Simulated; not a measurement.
# Bilayer MgTi3S6: surface electronic structure, part 2 of 4

How far below the vacuum do the levels of bilayer MgTi3S6 lie, and where along the normal do they sit?

DFT, PBE, plane-wave PAW, default files, scalar-relativistic (the session's first sound run).

So far: Set-up; The crystal that the slab is cut from.

### Step 3. Relaxation

System of this step: MgTi3S6. The cell holds 10 atoms: 6 S, 3 Ti and 1 Mg. Cell: a = 3.496 Å, b = 3.496 Å, c = 30.806 Å, α = 90.0°, β = 90.0°, γ = 60.0°. It derives from MgTi3S6. How the cell was made: sheets cut from a layered crystal; 2 sheets. Regions: L1, 1 atom (1 S); L2, 1 atom (1 Ti); L3, 1 atom (1 S); in, 2 atoms (1 Ti and 1 S); rest, 5 atoms (1 Mg, 3 S and 1 Ti). Vacuum lies along c.

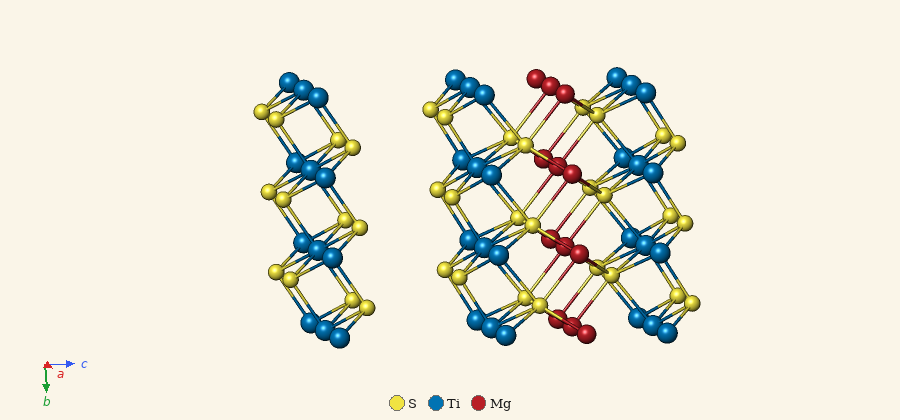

The cell of this step (sulfur yellow, titanium blue, magnesium red). 2×3×1 cells are drawn. Some periodic images of atoms are drawn too.

Levels and vacuum steps follow bond lengths, so the atoms are relaxed first. A dipole correction cancels the field between unlike faces. A dispersion term is on, which sets the spacing of the sheets.

input.yaml reads:

```yaml
crystal:
  lattice:
    - [3.495778066, 0.0, 0.0]
    - [1.747570513, 3.028102534, 0.0]
    - [0.0, 0.0, 30.8062184783]
  atoms:
    - { symbol: S, position: [0.666423776, 0.667628052, 0.75654266] }
    - { symbol: Ti, position: [0.999840369, 0.001064142, 0.714786197] }
    - { symbol: S, position: [0.333114122, 0.334039301, 0.661150637] }
    - { symbol: Mg, position: [0.999843446, 0.000643431, 0.609872002] }
    - { symbol: S, position: [0.666604781, 0.667339512, 0.558534941] }
    - { symbol: Ti, position: [4.255e-05, 0.000268597, 0.504810499] }
    - { symbol: S, position: [0.333349139, 0.333688709, 0.463080141] }
    - { symbol: S, position: [0.666299675, 0.6652365, 0.333648218] }
    - { symbol: Ti, position: [0.000434872, 0.00394781, 0.288566453] }
    - { symbol: S, position: [0.332896075, 0.331735098, 0.24345734] }
kpoints:
  mp_grid: { grid: [12, 12, 1] }
scf:
  occupations: { method: fermi_dirac, width: 0.05 }
  n_extra_bands: 10
hamiltonian:
  xc: pbe
  pseudopotentials: { kind: paw }
  dispersion: d3bj
output:
  forces: true
  write_potential: true
  volumetric_format: []
efield:
  axis: 3
  dipole_correction: true
relax:
  f_tol: 0.03
  max_steps: 45
```

The run is started by

```
$ dft run input.yaml --threads 4 --pin off --max-ram 12288MiB --backend cpu --events-out ev --progress --plain --runs-dir out
```

Numbers of over 12 decimals in the logs are rounded to 6 here.

The log of the run:

```text
[...]
Crystal: 10 atoms, lattice volume = 326.102 Å³
Basis set: ecut = 420 eV, 6349 PW (Γ), exchange–correlation on 48×48×432 points (8 copies of the dense FFT grid, shifted against one another)
Bands: 51, of which v1, the nominal top of the filled ones, is band 41 counted from 1 (40 counted from 0)
Symmetry: 1 space group operations
[...]
k-points: 74 of 144 (time reversal used)
[...]
SCF iter   1: F=—  HF=-14851.639809 eV  |F-HF|=—  |Δ(HF+E_count)|=         —  Δρ=3.50e-3  dr2=8.15e-1  ethr=1.77e-3  p=0.028 e·Å  D=1.56e-2 V/Å  ΔV_dip=-0.48 eV  dr2_dipole=3.40e-1  V_vac-E_F(+/−)=5.15/5.63 eV  ⟨swp⟩=8.0  Hψ=16876  notcnv=0
efield: sawtooth ramp at fractional position 0.9500 (placed from the atoms, in the widest stretch of the axis that holds none; the zero of the levels goes with the place), width 0.1000; the density the first Hamiltonian is built on has a dipole p = 0.028 e·Å; the dipole correction subtracts the counter field D = 1.56e-2 V/Å, which shifts the + side's vacuum level by -0.48 eV against the − side's; the planar-averaged density in the ramp window peaks in size at 6.7e-5 e/Å³
[...]
SCF iter   2: F=—  HF=-14851.606602 eV  |F-HF|=—  |Δ(HF+E_count)|=   3.32e-2  Δρ=2.08e-3  dr2=4.98e-2  ethr=9.93e-4  p=0.031 e·Å  D=1.74e-2 V/Å  ΔV_dip=-0.54 eV  dr2_dipole=3.66e-3  V_vac-E_F(+/−)=5.28/5.82 eV  ⟨swp⟩=2.3  Hψ=4818  notcnv=0
[...]
SCF iter   8: F=-14851.603419 eV  HF=-14851.603421 eV  |F-HF|=2.20e-6  |Δ(HF+E_count)|=   4.87e-6  Δρ=2.70e-5  dr2=4.33e-6  ethr=2.74e-8  p=0.030 e·Å  D=1.65e-2 V/Å  ΔV_dip=-0.51 eV  dr2_dipole=3.31e-8  V_vac-E_F(+/−)=5.29/5.80 eV  ⟨swp⟩=12.6  Hψ=37233  notcnv=0
SCF 1 converged in 8 iterations: F = -14851.603419 eV  dr2 = 4.33e-6
[...]
relax step   1: F+E_penalty+E_count = -14851.60341890 eV  Δ(F+E_penalty+E_count) = +0.000e0 eV  max|allowed force component| = 5.181e-1 eV/Å  Δτ_max = 0.0000 Å  (8 SCF iters, dr2 threshold 2.25e-5 eV, accepted)
[...]
iter 1 solved again at ethr=5.36e-4 eV; its pass at ethr=3.10e-3 eV (dr2=4.39e-1 eV) is discarded
SCF iter   1: F=—  HF=-14851.707022 eV  |F-HF|=—  |Δ(HF+E_count)|=         —  Δρ=1.00e-2  dr2=4.55e-1  ethr=5.36e-4  p=0.030 e·Å  D=1.65e-2 V/Å  ΔV_dip=-0.51 eV  dr2_dipole=8.08e-2  V_vac-E_F(+/−)=5.34/5.85 eV  ⟨swp⟩=1.6  Hψ=16099  notcnv=0
efield: sawtooth ramp at fractional position 0.9500 (handed on by an earlier solve), width 0.1000; the density the first Hamiltonian is built on has a dipole p = 0.030 e·Å; the dipole correction subtracts the counter field D = 1.65e-2 V/Å, which shifts the + side's vacuum level by -0.51 eV against the − side's; the planar-averaged density in the ramp window peaks in size at 2.4e-6 e/Å³
[...]
SCF iter   2: F=—  HF=-14852.041364 eV  |F-HF|=—  |Δ(HF+E_count)|=   3.34e-1  Δρ=1.27e-2  dr2=4.77e0  ethr=5.36e-4  p=-0.053 e·Å  D=-2.92e-2 V/Å  ΔV_dip=0.90 eV  dr2_dipole=1.77e0  V_vac-E_F(+/−)=5.39/4.49 eV  ⟨swp⟩=4.3  Hψ=8451  notcnv=0  recentre
[...]
SCF iter   9: F=-14851.666827 eV  HF=-14851.666837 eV  |F-HF|=9.47e-6  |Δ(HF+E_count)|=   1.87e-6  Δρ=2.30e-5  dr2=1.07e-5  ethr=2.05e-8  p=0.025 e·Å  D=1.38e-2 V/Å  ΔV_dip=-0.42 eV  dr2_dipole=1.15e-7  V_vac-E_F(+/−)=5.35/5.78 eV  ⟨swp⟩=12.7  Hψ=37475  notcnv=0
SCF 2 converged in 9 iterations: F = -14851.666827 eV  dr2 = 1.07e-5
relax step   2: F+E_penalty+E_count = -14851.66682749 eV  Δ(F+E_penalty+E_count) = -6.341e-2 eV  max|allowed force component| = 1.427e-1 eV/Å  Δτ_max = 0.1934 Å  (9 SCF iters, dr2 threshold 1.68e-5 eV, accepted)
[...]
SCF iter  10: F=-14851.706488 eV  HF=-14851.706488 eV  |F-HF|=2.42e-7  |Δ(HF+E_count)|=   1.71e-7  Δρ=4.44e-6  dr2=2.43e-7  ethr=1.55e-9  p=0.023 e·Å  D=1.27e-2 V/Å  ΔV_dip=-0.39 eV  dr2_dipole=1.12e-7  V_vac-E_F(+/−)=5.38/5.78 eV  ⟨swp⟩=11.2  Hψ=29756  notcnv=0
SCF 3 converged in 10 iterations: F = -14851.706488 eV  dr2 = 2.43e-7
  Residual-converged pass: ⟨swp⟩=1.0  Hψ=4070  notcnv=0  max |occ|·‖R‖ = 7.1e-9 eV (tolerance 1.0e-8 eV)  dr2=2.43e-7  dr2_onsite=5.98e-9  max |Δocc| = 6.4e-11
relax step   3: F+E_penalty+E_count = -14851.70648786 eV  Δ(F+E_penalty+E_count) = -3.966e-2 eV  max|allowed force component| = 9.633e-2 eV/Å  Δτ_max = 0.1904 Å  (10 SCF iters, dr2 threshold 1.27e-6 eV, accepted)
[...]
relax step   4: F+E_penalty+E_count = -14851.74980498 eV  Δ(F+E_penalty+E_count) = -4.332e-2 eV  max|allowed force component| = 8.047e-2 eV/Å  Δτ_max = 0.1947 Å  (11 SCF iters, accepted)
[...]
relax step   5: F+E_penalty+E_count = -14851.78840474 eV  Δ(F+E_penalty+E_count) = -3.860e-2 eV  max|allowed force component| = 4.976e-2 eV/Å  Δτ_max = 0.1956 Å  (9 SCF iters, dr2 threshold 2.95e-6 eV, accepted)
[...]
relax step   6: F+E_penalty+E_count = -14851.80550206 eV  Δ(F+E_penalty+E_count) = -1.710e-2 eV  max|allowed force component| = 4.041e-2 eV/Å  Δτ_max = 0.1906 Å  (10 SCF iters, dr2 threshold 9.47e-7 eV, accepted)
SCF iter   1: F=—  HF=-14851.806733 eV  |F-HF|=—  |Δ(HF+E_count)|=         —  Δρ=6.98e-4  dr2=3.67e-3  ethr=2.34e-5  p=0.022 e·Å  D=1.24e-2 V/Å  ΔV_dip=-0.38 eV  dr2_dipole=4.50e-5  V_vac-E_F(+/−)=5.38/5.76 eV  ⟨swp⟩=2.0  Hψ=7549  notcnv=0
[...]
SCF iter   8: F=-14851.806382 eV  HF=-14851.806382 eV  |F-HF|=1.55e-8  |Δ(HF+E_count)|=   3.25e-8  Δρ=2.09e-6  dr2=1.70e-8  ethr=1.22e-10  p=0.022 e·Å  D=1.23e-2 V/Å  ΔV_dip=-0.38 eV  dr2_dipole=1.06e-10  V_vac-E_F(+/−)=5.37/5.75 eV  ⟨swp⟩=10.1  Hψ=28233  notcnv=0
SCF 7 converged in 8 iterations: F = -14851.806382 eV  dr2 = 1.70e-8
relax step   7: F+E_penalty+E_count = -14851.80638242 eV  Δ(F+E_penalty+E_count) = -8.804e-4 eV  max|allowed force component| = 4.010e-3 eV/Å  Δτ_max = 0.0139 Å  (8 SCF iters, accepted)
NSCF: frozen V_eff on 74 k-points
the band table was solved once a step of the walk had ended and its energy, with any forces and stress, was formed, with the checks that follow a solve (17201 applications of the Hamiltonian). They found nothing against the state; the energy, forces and stress were not computed again (output.eigenvalues in the input reference)
WARN: The input density's exchange-correlation potential varies sharply where the density is thin. Do not read a vacuum level from v_tot or v_xc, or from such a field of the output density. On a cell that repeats whose density bears no net charge and no dipole along the vacuum's axis use v_es (v_loc + v_h of the components); under efield.dipole_correction with no amplitude use v_es + v_field, which holds any external [...]
SCF converged after 8 iterations
Free energy (F): -14851.806382 eV
[...]
Internal energy: -14851.748396 eV  (E = F + TS)
E sigma→0 (E₀):  -14851.777389 eV
Entropy (-TS):   -0.057986 eV (-5.799 meV/atom)
Fermi energy:    2.592827 eV
Dipole field:    D = 0.012285 V/Å  (p = 0.022139 e·Å, saw-weighted, corrected)
Work function:   Φ+ = 5.3745 eV   Φ− = 5.7529 eV
Levels:          The Fermi level and band energies are counted from a zero that moves with the ramp; work functions are not
[...]
--- Forces (eV/Å), atoms counted from 1 ---
  atom   1  S      0.00035302     0.00020646    -0.00274758
  atom   2  Ti    -0.00071889    -0.00038966    -0.00111931
  atom   3  S      0.00023310     0.00007790    -0.00022292
  atom   4  Mg     0.00035705     0.00041159    -0.00089811
  atom   5  S     -0.00031577    -0.00061434    -0.00133188
  atom   6  Ti     0.00043039     0.00084251     0.00400868
  atom   7  S     -0.00028828    -0.00049743     0.00020528
  atom   8  S      0.00013031     0.00085107     0.00160110
  atom   9  Ti    -0.00037239    -0.00046496     0.00032320
  atom  10  S      0.00017889    -0.00043952     0.00017305
  max |Σ_I F_I| component: 1.64e-5 eV/Å
--- Band table (eV; the first three rows and the last of 74) ---
  k-point 0: bands = [... 37 lower, 1.5134, 2.2738, 2.2754, 2.6603, 2.6619, 2.6628, 2.6644, 2.8439, ... 6 higher]
  k-point 1: bands = [... 37 lower, 1.5901, 1.6845, 1.9366, 2.6603, 2.6897, 2.7932, 2.8214, 3.0072, ... 6 higher]
  k-point 2: bands = [... 37 lower, 0.7100, 1.4788, 1.7304, 2.5817, 2.6431, 2.9991, 3.0606, 3.0994, ... 6 higher]
  k-point 73: bands = [... 37 lower, 0.0410, 0.7106, 0.8875, 2.1476, 2.2303, 2.6758, 3.6652, 3.6662, ... 6 higher]
--- Relaxed structure (7 steps of the walk, 7 accepted, 0 SCFs on fresh bases) ---
  F+E_penalty+E_count = -14851.80638242 eV   max|allowed force component| = 4.010e-3 eV/Å
  atoms:
    - { symbol: S, position: [0.666554, 0.667127, 0.740872] }
    - { symbol: Ti, position: [0.999904, 0.000547995, 0.698197] }
    - { symbol: S, position: [0.333201, 0.333860, 0.646739] }
    - { symbol: Mg, position: [0.999859, 0.000472104, 0.596576] }
    - { symbol: S, position: [0.666535, 0.667148, 0.546491] }
    - { symbol: Ti, position: [-0.000124032, 0.000441583, 0.495029] }
    - { symbol: S, position: [0.333204, 0.333888, 0.452561] }
    - { symbol: S, position: [0.666584, 0.667279, 0.364018] }
    - { symbol: Ti, position: [-7.972376178250228e-5, 0.000767779, 0.319292] }
    - { symbol: S, position: [0.333212, 0.334059, 0.274674] }
```

Wall time 4.1 min (4 threads of Arm Neoverse V1, shared host); peak memory 1.2 GiB; 16 min of CPU time.

Relaxation path:

| step | energy less that of the first step (eV) | largest force component (eV/Å) |
| --- | --- | --- |
| 1 | 0.0000 | 0.5181 |
| 2 | -0.0634 | 0.1427 |
| 3 | -0.1031 | 0.0963 |
| 4 | -0.1464 | 0.0805 |
| 5 | -0.1850 | 0.0498 |
| 6 | -0.2021 | 0.0404 |
| 7 | -0.2030 | 0.0040 |

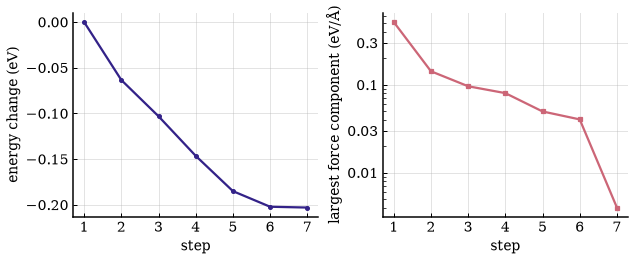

Energy and largest force along the relaxation.

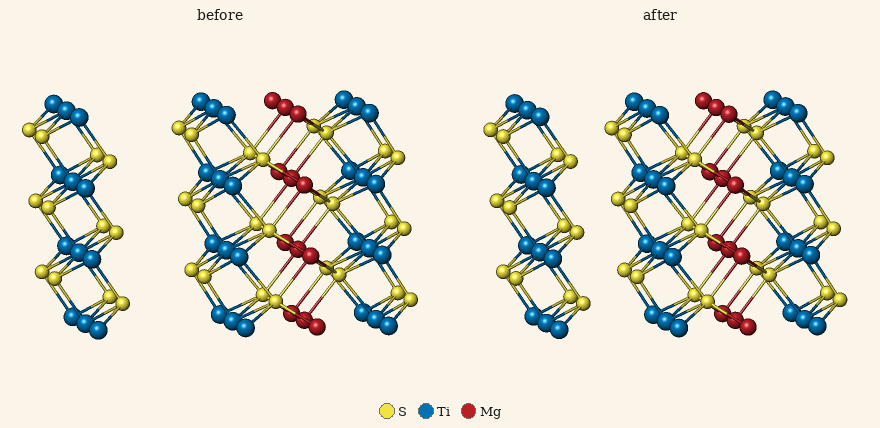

Before and after, at one scale.

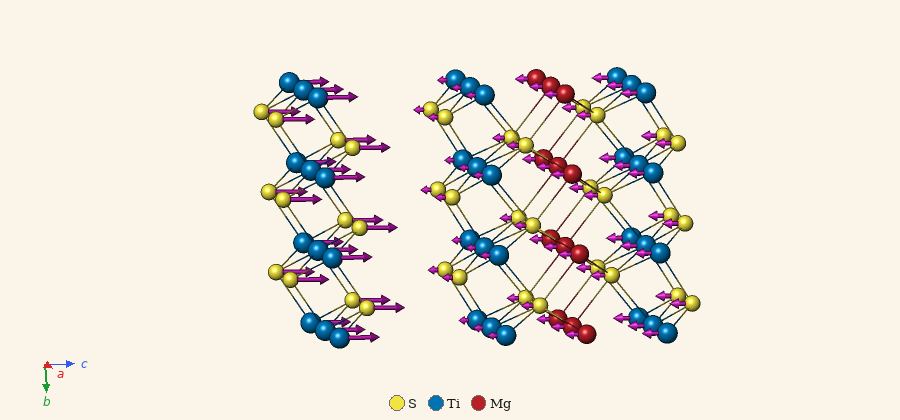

Displacements in the relaxation, exaggerated; the longest in the cell stands for 0.96 Å. 2×3×1 cells are drawn. Some periodic images of atoms are drawn too.

The atoms that moved most (Å):

| atom | dx | dy | dz | length |
| --- | --- | --- | --- | --- |
| S10 | 0.005 | 0.007 | 0.962 | 0.962 |
| Ti9 | -0.007 | -0.010 | 0.947 | 0.947 |
| S8 | 0.005 | 0.006 | 0.936 | 0.936 |
| Ti2 | -0.001 | -0.002 | -0.511 | 0.511 |
| S1 | 0.000 | -0.002 | -0.483 | 0.483 |
| S3 | 0.000 | -0.001 | -0.444 | 0.444 |
| Mg4 | 0.000 | -0.001 | -0.410 | 0.410 |
| S5 | -0.001 | -0.001 | -0.371 | 0.371 |

Numbers from this step:

* free energy: -14851.8064 eV
* energy at zero smearing: -14851.7774 eV
* smearing term TS: 0.05799 eV
* Fermi energy: 2.593 eV
* work function, upper face: 5.375 eV
* work function, lower face: 5.753 eV

The relaxation ends 20 meV an atom lower, with a largest force component of 0.0040 eV/Å.

### Step 4. Bands by layer

The main run: bands along the zone's path, each state's share in the top and middle regions, the DOS and the planar potential.

input.yaml reads:

```yaml
crystal:
  lattice:
    - [3.495778066, 0.0, 0.0]
    - [1.747570513, 3.028102534, 0.0]
    - [0.0, 0.0, 30.8062184783]
  atoms:
    - { symbol: S, position: [0.666554148, 0.6671274116, 0.7408722947] }
    - { symbol: Ti, position: [0.9999042707, 0.0005479948, 0.6981971361] }
    - { symbol: S, position: [0.3332013917, 0.3338604373, 0.6467385049] }
    - { symbol: Mg, position: [0.9998587114, 0.0004721038, 0.5965757763] }
    - { symbol: S, position: [0.6665351583, 0.6671481395, 0.5464905991] }
    - { symbol: Ti, position: [-0.0001240315, 0.0004415833, 0.4950286075] }
    - { symbol: S, position: [0.3332035911, 0.3338878988, 0.4525614435] }
    - { symbol: S, position: [0.6665835645, 0.6672788661, 0.3640183016] }
    - { symbol: Ti, position: [-7.97238e-05, 0.0007677792, 0.3192920861] }
    - { symbol: S, position: [0.3332117246, 0.3340589375, 0.2746743382] }
kpoints:
  mp_grid: { grid: [12, 12, 1] }
scf:
  occupations: { method: fermi_dirac, width: 0.05 }
  n_extra_bands: 11
hamiltonian:
  xc: pbe
  pseudopotentials: { kind: paw }
output:
  forces: true
  write_potential: true
  volumetric_format: []
  efg: { contact_densities: true }
  dos:
    projected: true
    de: 0.05
    e_range: [-30, 12]
    method: { smearing: { sigma: 0.15, scheme: gaussian } }
  eigenstates:
    kpoints:
      - [-0.33333333, 0.33333333, 0.0]
      - [-0.36666667, 0.31666667, 0.0]
      - [-0.4, 0.3, 0.0]
      - [-0.43333333, 0.28333333, 0.0]
      - [-0.46666667, 0.26666667, 0.0]
      - [0.5, 0.25, 0.0]
      # [... 40 more points ...]
      - [-0.36666667, 0.26666667, 0.0]
      - [-0.35, 0.3, 0.0]
    e_range: [-8.0, 4.0]
    unfold:
      supercell_matrix: [[1, 0, 0], [0, 1, 0], [0, 0, 1]]
      layers:
        axis: 3
        edges: [0.14483, 0.342572, 0.439368, 0.576179, 0.672467, 0.870716]
efield:
  axis: 3
  dipole_correction: true
```

The log of the run:

```text
[...]
Crystal: 10 atoms, lattice volume = 326.102 Å³
Basis set: ecut = 420 eV, 6349 PW (Γ), exchange–correlation on 48×48×432 points (8 copies of the dense FFT grid, shifted against one another)
Bands: 52, of which v1, the nominal top of the filled ones, is band 41 counted from 1 (40 counted from 0)
Symmetry: 1 space group operations
[...]
k-points: 74 of 144 (time reversal used)
[...]
SCF iter   1: F=—  HF=-14848.179627 eV  |F-HF|=—  |Δ(HF+E_count)|=         —  Δρ=4.36e-3  dr2=6.31e-1  ethr=1.77e-3  p=0.046 e·Å  D=2.56e-2 V/Å  ΔV_dip=-0.79 eV  dr2_dipole=3.20e-1  V_vac-E_F(+/−)=5.22/6.01 eV  ⟨swp⟩=9.0  Hψ=17956  notcnv=0
[...]
SCF iter  13: F=-14848.151557 eV  HF=-14848.151557 eV  |F-HF|=3.93e-9  |Δ(HF+E_count)|=   2.43e-8  Δρ=6.85e-7  dr2=3.10e-9  ethr=1.22e-10  p=0.022 e·Å  D=1.23e-2 V/Å  ΔV_dip=-0.38 eV  dr2_dipole=5.80e-12  V_vac-E_F(+/−)=5.37/5.75 eV  ⟨swp⟩=15.6  Hψ=29164  notcnv=0
SCF 1 converged in 13 iterations: F = -14848.151557 eV  dr2 = 3.10e-9
[...]
efield: sawtooth ramp at fractional position 0.9578 (kept from the solve that this one continues, or follows in the run), width 0.1000; the density the first Hamiltonian is built on has a dipole p = 0.022 e·Å; the dipole correction subtracts the counter field D = 1.23e-2 V/Å, which shifts the + side's vacuum level by -0.38 eV against the − side's; the planar-averaged density in the ramp window peaks in size at 5.1e-6 e/Å³
SCF converged after 13 iterations
Free energy (F): -14848.151557 eV
[...]
Internal energy: -14848.093570 eV  (E = F + TS)
E sigma→0 (E₀):  -14848.122563 eV
Entropy (-TS):   -0.057986 eV (-5.799 meV/atom)
Fermi energy:    2.595778 eV
Dipole field:    D = 0.012274 V/Å  (p = 0.022120 e·Å, saw-weighted, corrected)
Work function:   Φ+ = 5.3745 eV   Φ− = 5.7526 eV
[...]
--- Forces (eV/Å), atoms counted from 1 ---
  atom   1  S      0.00035238     0.00020340     0.11787844
  atom   2  Ti    -0.00072074    -0.00039028     0.11426920
  atom   3  S      0.00023536     0.00008180     0.03930464
  atom   4  Mg     0.00035820     0.00041304     0.00554820
  atom   5  S     -0.00031884    -0.00062003    -0.02258584
  atom   6  Ti     0.00043101     0.00084390    -0.02057542
  atom   7  S     -0.00028706    -0.00049312    -0.00864313
  atom   8  S      0.00013133     0.00084894    -0.03808920
  atom   9  Ti    -0.00036604    -0.00045629    -0.09062268
  atom  10  S      0.00018435    -0.00043109    -0.09648533
  max |Σ_I F_I| component: 1.12e-6 eV/Å
--- PAW observables at the nuclei: V_zz in 10²¹ V/m², potentials from the cell's mean, atoms counted from 1 ---
  atom   1  S  V_zz =    -1.001472   η = 0.0012   by run symmetry: allowed
            electrostatic potential = -1627.879238 V   contact ρ = 19769.046085 e/Å³
  atom   2  Ti V_zz =    -0.946987   η = 0.0040   by run symmetry: allowed
            electrostatic potential = -2519.133924 V   contact ρ = 56783.628053 e/Å³
  atom   3  S  V_zz =    +0.379401   η = 0.0230   by run symmetry: allowed
            electrostatic potential = -1626.880153 V   contact ρ = 19764.540665 e/Å³
  atom   4  Mg V_zz =    -0.668615   η = 0.0017   by run symmetry: allowed
            electrostatic potential = -1095.179813 V   contact ρ = 7797.130695 e/Å³
  atom   5  S  V_zz =    +0.366990   η = 0.0238   by run symmetry: allowed
            electrostatic potential = -1626.875363 V   contact ρ = 19764.502668 e/Å³
  atom   6  Ti V_zz =    -1.006409   η = 0.0027   by run symmetry: allowed
            electrostatic potential = -2519.147777 V   contact ρ = 56783.530554 e/Å³
  atom   7  S  V_zz =    +0.065002   η = 0.0226   by run symmetry: allowed
            electrostatic potential = -1627.798422 V   contact ρ = 19769.573635 e/Å³
  atom   8  S  V_zz =    -1.128441   η = 0.0042   by run symmetry: allowed
            electrostatic potential = -1628.178058 V   contact ρ = 19769.387725 e/Å³
  atom   9  Ti V_zz =    -1.335620   η = 0.0016   by run symmetry: allowed
            electrostatic potential = -2519.157043 V   contact ρ = 56786.370474 e/Å³
  atom  10  S  V_zz =    -1.937218   η = 0.0050   by run symmetry: allowed
            electrostatic potential = -1628.258008 V   contact ρ = 19769.330933 e/Å³
--- Band table (eV; the first three rows and the last of 74) ---
  k-point 0: bands = [... 37 lower, 1.5163, 2.2767, 2.2784, 2.6633, 2.6648, 2.6658, 2.6673, 2.8469, ... 7 higher]
  k-point 1: bands = [... 37 lower, 1.5930, 1.6874, 1.9396, 2.6632, 2.6926, 2.7962, 2.8243, 3.0102, ... 7 higher]
  k-point 2: bands = [... 37 lower, 0.7129, 1.4817, 1.7334, 2.5846, 2.6460, 3.0020, 3.0636, 3.1024, ... 7 higher]
  k-point 73: bands = [... 37 lower, 0.0439, 0.7136, 0.8904, 2.1506, 2.2333, 2.6788, 3.6682, 3.6692, ... 7 higher]
```

Elapsed: 74 s, on 4 threads; peak memory 1.4 GiB.

This step gave:

- free energy: -14848.1516 eV
- energy at zero smearing: -14848.1226 eV
- Fermi energy: 2.596 eV
- zero of energy: Fermi level
- share of occupied states in no projected shell: 0.012 of the occupied states in the window
- DOS at the Fermi level: 7.010 states/eV/cell

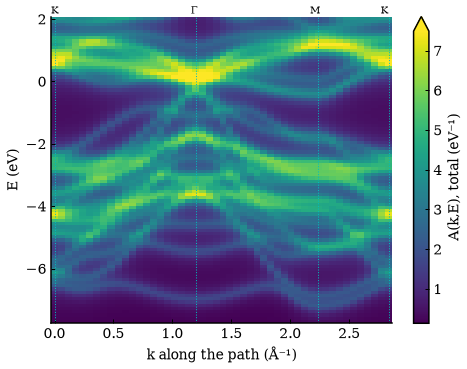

A(k,E), total over k along the path and E. Zero: Fermi level.

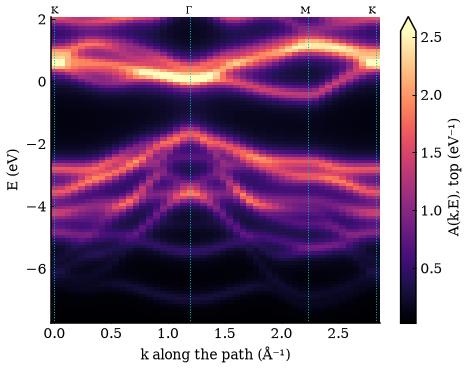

A(k,E), top over k along the path and E. Zero: Fermi level.

(Continued in part 3 of 4.)

[Logs are printed without paths, hosts, clocks, repeated set-up lines and the standing remarks that a program may print on its own settings, such as how far it seeks lower states.]

[Hosts, paths, dates, database ids (printed as entryN), source tags and the programs' standing remarks are cut or masked in the printed files.]

[Maps of the electrostatic potential energy from the program leave out the sawtooth potential of an applied field or a dipole correction, so their vacuum need not be flat; work functions include it.]
